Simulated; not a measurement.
# Si2GeH7 radical: one molecule under many settings, part 2 of 2

Gaussian basis; the settings change from run to run.

### Step 6. SPW92/def2-TZVP

The input, in.yaml:

```yaml
crystal:
  periodic: [false, false, false]
  atoms:
    - {symbol: Si, position_ang: [-1.908221, 0.629550, -0.839583]}
    - {symbol: Ge, position_ang: [0.377695, 0.792847, -0.230007]}
    - {symbol: Si, position_ang: [1.004393, -1.091599, 1.079714]}
    - {symbol: H, position_ang: [-2.226231, -0.640326, -1.549408]}
    - {symbol: H, position_ang: [-2.419896, 1.784907, -1.627840]}
    - {symbol: H, position_ang: [1.277414, 0.879585, -1.481889]}
    - {symbol: H, position_ang: [0.581690, 2.087882, 0.577387]}
    - {symbol: H, position_ang: [0.764513, -2.337999, 0.305568]}
    - {symbol: H, position_ang: [0.188437, -1.133464, 2.321453]}
    - {symbol: H, position_ang: [2.443206, -1.022484, 1.447605]}
basis:
  gaussian: {orbitals: def2-TZVP}
magnetization: {spin_polarized: true, initial_magnetization: 1}
hamiltonian: {xc: {name: SPW92}}
```

Command:

```bash
dft run in.yaml --threads 4 --pin off --events-out ev --progress --plain --max-ram 10444MiB
```

The program printed:

```text
Functional definition: SPW92
  name "SPW92"
  cite "Dirac, Proc. Camb. Phil. Soc. 26, 376 (1930) doi:10.1017/S0305004100016108"
  cite "Slater, Phys. Rev. 81, 385 (1951) doi:10.1103/PhysRev.81.385"
  cite "Perdew & Wang, Phys. Rev. B 45, 13244 (1992) doi:10.1103/PhysRevB.45.13244"
  exchange = slater_x
  correlation = pw_c
1170 factors; their error is unknown
mean field evaluation 1: about -72233.4852 eV, gradient 2.3e1 eV
mean field evaluation 2: about -72234.4766 eV, gradient 2.4e1 eV
mean field evaluation 4: about -72235.6142 eV, gradient 9.7e-1 eV
mean field evaluation 8: about -72235.5920 eV, gradient 7.2e-2 eV
mean field evaluation 16: about -72235.5920 eV, gradient 1.0e-5 eV
mean field -72235.59202404 eV, -2654.6090438405 hartree, gradient 1.0e-5 eV, S^2 0.751981; 0 other end points of the search recorded, 0 dependent functions left out
reference -72235.59207065 eV, -2654.6090455535 hartree; 34, 33 occupied and 130, 131 virtual orbitals, 1170 factors
Total energy: -72235.59207065 eV, -2654.6090455535 hartree
```

Run time: 1 s. Hardware: 4 threads of Arm Neoverse V2, shared host.

⟨S²⟩ 0.752.

### Step 7. revPBE0/6-31G

Set apart from the defaults: charge +1, multiplicity 1, unrestricted orbitals, atoms shaken by 0.03 Å.

The input, in.yaml:

```yaml
crystal:
  periodic: [false, false, false]
  atoms:
    - {symbol: Si, position_ang: [-1.870087, 0.594003, -0.814589]}
    - {symbol: Ge, position_ang: [0.373756, 0.786111, -0.242727]}
    - {symbol: Si, position_ang: [0.978103, -1.117681, 1.080527]}
    - {symbol: H, position_ang: [-2.193745, -0.676572, -1.524422]}
    - {symbol: H, position_ang: [-2.418465, 1.768597, -1.607927]}
    - {symbol: H, position_ang: [1.349518, 0.936296, -1.462040]}
    - {symbol: H, position_ang: [0.621783, 2.092146, 0.587833]}
    - {symbol: H, position_ang: [0.792824, -2.371493, 0.296119]}
    - {symbol: H, position_ang: [0.214043, -1.158327, 2.370572]}
    - {symbol: H, position_ang: [2.454783, -0.991505, 1.444857]}
basis:
  gaussian: {orbitals: 6-31G}
total_charge: 1
magnetization: {spin_polarized: true, initial_magnetization: 0}
hamiltonian: {xc: {name: revPBE0}}
```

Launched as before.

The program printed, shortened:

```text
Functional definition: revPBE0
  name "revPBE0"
  cite "Zhang & Yang, Phys. Rev. Lett. 80, 890 (1998) doi:10.1103/PhysRevLett.80.890"
  cite "Adamo & Barone, J. Chem. Phys. 110, 6158 (1999) doi:10.1063/1.478522"
  cite "Perdew, Burke & Ernzerhof, Phys. Rev. Lett. 77, 3865 (1996) doi:10.1103/PhysRevLett.77.3865"
[...]
754 factors; integrals over basis functions are off by at most 4.1e-4 eV
[...]
mean field -72359.06263115 eV, -2659.1465049604 hartree, gradient 1.8e-5 eV, S^2 0.000000; 1 other end points of the search recorded, 0 dependent functions left out
reference -72359.06267438 eV, -2659.1465065492 hartree; 33, 33 occupied and 36, 36 virtual orbitals, 754 factors
Total energy: -72359.06267438 eV, -2659.1465065492 hartree
```

It took 1.5 s on 4 threads of Arm Neoverse V2, shared host.

⟨S²⟩ 0.000.

### Step 8. rPW86-PBE/cc-pVDZ

Options: multiplicity 4.

The input, in.yaml:

```yaml
crystal:
  periodic: [false, false, false]
  atoms:
    - {symbol: Si, position_ang: [-1.908221, 0.629550, -0.839583]}
    - {symbol: Ge, position_ang: [0.377695, 0.792847, -0.230007]}
    - {symbol: Si, position_ang: [1.004393, -1.091599, 1.079714]}
    - {symbol: H, position_ang: [-2.226231, -0.640326, -1.549408]}
    - {symbol: H, position_ang: [-2.419896, 1.784907, -1.627840]}
    - {symbol: H, position_ang: [1.277414, 0.879585, -1.481889]}
    - {symbol: H, position_ang: [0.581690, 2.087882, 0.577387]}
    - {symbol: H, position_ang: [0.764513, -2.337999, 0.305568]}
    - {symbol: H, position_ang: [0.188437, -1.133464, 2.321453]}
    - {symbol: H, position_ang: [2.443206, -1.022484, 1.447605]}
basis:
  gaussian: {orbitals: cc-pVDZ}
magnetization: {spin_polarized: true, initial_magnetization: 3}
hamiltonian: {xc: {name: rPW86-PBE}}
output: {forces: true}
```

Same command.

The program printed, shortened:

```text
Functional definition: rPW86-PBE
  name "rPW86-PBE"
  cite "Murray, Lee & Langreth, J. Chem. Theory Comput. 5, 2754 (2009) doi:10.1021/ct900365q"
  cite "Perdew, Burke & Ernzerhof, Phys. Rev. Lett. 77, 3865 (1996) doi:10.1103/PhysRevLett.77.3865"
  parent pbe
[...]
1257 factors; their error is unknown
[...]
mean field -72418.18821060 eV, -2661.3193299286 hartree, gradient 3.0e-5 eV, S^2 3.754522; 8 other end points of the search recorded, 0 dependent functions left out
[...]
reference -72418.18833645 eV, -2661.3193345536 hartree; 35, 32 occupied and 63, 66 virtual orbitals, 1257 factors
Total energy: -72418.18833645 eV, -2661.3193345536 hartree
Atom 0 at    -1.908221     0.629550    -0.839583 Å, force    -1.477598     0.122205    -0.097457 eV/Å
Atom 1 at     0.377695     0.792847    -0.230007 Å, force     0.641647     0.575850    -0.424810 eV/Å
Atom 2 at     1.004393    -1.091599     1.079714 Å, force     0.775385    -1.250637     1.090441 eV/Å
Atom 3 at    -2.226231    -0.640326    -1.549408 Å, force     0.171549    -0.402309    -0.073390 eV/Å
Atom 4 at    -2.419896     1.784907    -1.627840 Å, force    -1.097317     0.918545    -0.690584 eV/Å
Atom 5 at     1.277414     0.879585    -1.481889 Å, force     0.337244    -0.001897    -0.188929 eV/Å
Atom 6 at     0.581690     2.087882     0.577387 Å, force     0.024957     0.244086     0.151270 eV/Å
Atom 7 at     0.764513    -2.337999     0.305568 Å, force    -0.096053    -0.054432    -0.427897 eV/Å
Atom 8 at     0.188437    -1.133464     2.321453 Å, force    -0.290726     0.264414     0.162412 eV/Å
Atom 9 at     2.443206    -1.022484     1.447605 Å, force     1.010911    -0.415825     0.498945 eV/Å
Dipole moment:     0.050112    -0.011180     0.004132 e Å
```

Run time: 8 s. Hardware: 4 threads of Arm Neoverse V2, shared host; peak memory 0.33 GiB.

Largest force 1.831 eV/Å, dipole 0.25 D, ⟨S²⟩ 3.755.

### Step 9. PBE-QIDH/def2-mTZVPP

Changes to in.yaml since step 8:

```diff
@@ -14,5 +14,4 @@
 basis:
-  gaussian: {orbitals: cc-pVDZ}
-magnetization: {spin_polarized: true, initial_magnetization: 3}
-hamiltonian: {xc: {name: rPW86-PBE}}
-output: {forces: true}
+  gaussian: {orbitals: def2-mTZVPP}
+magnetization: {spin_polarized: true, initial_magnetization: 1}
+hamiltonian: {xc: {name: PBE-QIDH}}
```

Same command.

The program printed, shortened:

```text
Functional definition: PBE-QIDH
  name "PBE-QIDH"
  cite "Brémond, Sancho-García, Pérez-Jiménez & Adamo, J. Chem. Phys. 141, 031101 (2014) doi:10.1063/1.4890314"
  cite "Perdew, Burke & Ernzerhof, Phys. Rev. Lett. 77, 3865 (1996) doi:10.1103/PhysRevLett.77.3865"
[...]
1190 factors; integrals over basis functions are off by at most 1.2e-3 eV
[...]
mean field -72353.68690894 eV, -2658.9489508132 hartree, gradient 8.4e-6 eV, S^2 0.755676; 0 other end points of the search recorded, 0 dependent functions left out
19 core orbitals not correlated: weight in the atoms' cores, before any rotation towards them, 1.000 or more for the frozen orbitals, at most 0.000 for the correlated occupied ones
reference -72353.68692445 eV, -2658.9489513830 hartree; 15, 14 occupied and 91, 92 virtual orbitals, 1190 factors
second order -13.06908464 eV of doubles, -0.00000000 eV of singles
Total energy: -72358.04328600 eV, -2659.1090447170 hartree
```

Run time: 2.4 s. Hardware: 4 threads of Arm Neoverse V2, shared host; peak memory 0.43 GiB.

⟨S²⟩ 0.756.

### Step 10. RPA/def2-TZVP

Options: charge -1, multiplicity 1, atoms shaken by 0.08 Å.

The input, in.yaml:

```yaml
crystal:
  periodic: [false, false, false]
  atoms:
    - {symbol: Si, position_ang: [-1.919170, 0.628134, -0.751363]}
    - {symbol: Ge, position_ang: [0.262076, 0.740662, -0.300794]}
    - {symbol: Si, position_ang: [1.030750, -1.023770, 1.052113]}
    - {symbol: H, position_ang: [-2.211686, -0.579548, -1.591481]}
    - {symbol: H, position_ang: [-2.441474, 1.734801, -1.757366]}
    - {symbol: H, position_ang: [1.233188, 0.797946, -1.567056]}
    - {symbol: H, position_ang: [0.466109, 2.125430, 0.472906]}
    - {symbol: H, position_ang: [0.785304, -2.386497, 0.319638]}
    - {symbol: H, position_ang: [0.120687, -1.207991, 2.197238]}
    - {symbol: H, position_ang: [2.453553, -1.119164, 1.499742]}
basis:
  gaussian: {orbitals: def2-TZVP}
total_charge: -1
hamiltonian: {xc: {name: r2SCAN}}
correlation: {method: rpa}
```

Launched as before.

The program printed, shortened:

```text
Functional definition: r2SCAN
  name "r2SCAN"
  cite "Furness, Kaplan, Ning, Perdew & Sun, J. Phys. Chem. Lett. 11, 8208 (2020) doi:10.1021/acs.jpclett.0c02405"
  cite "Furness, Kaplan, Ning, Perdew & Sun, J. Phys. Chem. Lett. 11, 9248 (2020) doi:10.1021/acs.jpclett.0c03077"
  parent r2scan
[...]
1116 factors; integrals over basis functions are off by at most 1.1e-3 eV
[...]
mean field -72385.99105960 eV, -2660.1361064534 hartree, gradient 9.4e-6 eV, S^2 0.000000; 0 other end points of the search recorded, 0 dependent functions left out
19 core orbitals not correlated: weight in the atoms' cores, before any rotation towards them, 1.000 or more for the frozen orbitals, at most 0.000 for the correlated occupied ones
reference -72307.19121778 eV, -2657.2402656789 hartree; 15, 15 occupied and 130, 130 virtual orbitals, 1116 factors
Total energy: -72331.48834555 eV, -2658.1331686552 hartree
```

Wall time 4.7 s (4 threads of Arm Neoverse V2, shared host); peak memory 0.35 GiB.

### Step 11. The runs in one table

```
               level  charge  multiplicity  geometry  functions  energy (eV)   time
 B2GP-PLYP/def2-SVPD       0             4    shaken        142   -72342.294   56 s
    BHLYP/def2-TZVPD       0             2    shaken        203   -72385.186   14 s
    wB97X/def2-mTZVP       0             4    shaken        101   -72380.417   37 s
      B3LYP5/pcseg-2       0             2   relaxed        209   -72383.875  6.5 s
     SPW92/def2-TZVP       0             2   relaxed        164   -72235.592    1 s
       revPBE0/6-31G       1             1    shaken         69   -72359.063  1.5 s
   rPW86-PBE/cc-pVDZ       0             4   relaxed         98   -72418.188    8 s
PBE-QIDH/def2-mTZVPP       0             2   relaxed        125   -72358.043  2.4 s
       RPA/def2-TZVP      -1             1    shaken        164   -72331.488  4.7 s
```

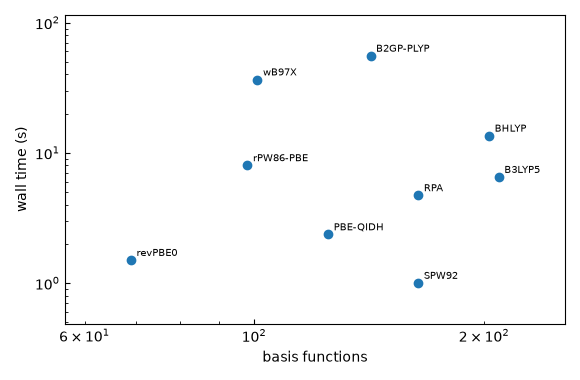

Wall time against the number of basis functions (shared host).

### Step 12. Results

The summary covers parts 1 to 2.

| quantity | value |
| --- | --- |
| runs | 9 |
| quickest | SPW92/def2-TZVP, 1 s |
| slowest | B2GP-PLYP/def2-SVPD, 56 s |
| spread of total energies, same state and geometry | 148.3 eV |

In words: Run time spans a factor of 56, from SPW92/def2-TZVP to B2GP-PLYP/def2-SVPD. The jobs differ in tasks and options as well as level. The totals spread over 148 eV; they can't be compared across methods or bases. At the PBE0-D4/def2-TZVP geometry and in the same state, runs without warnings or point charges leave forces up to 0.25 eV/Å (B3LYP5/pcseg-2).
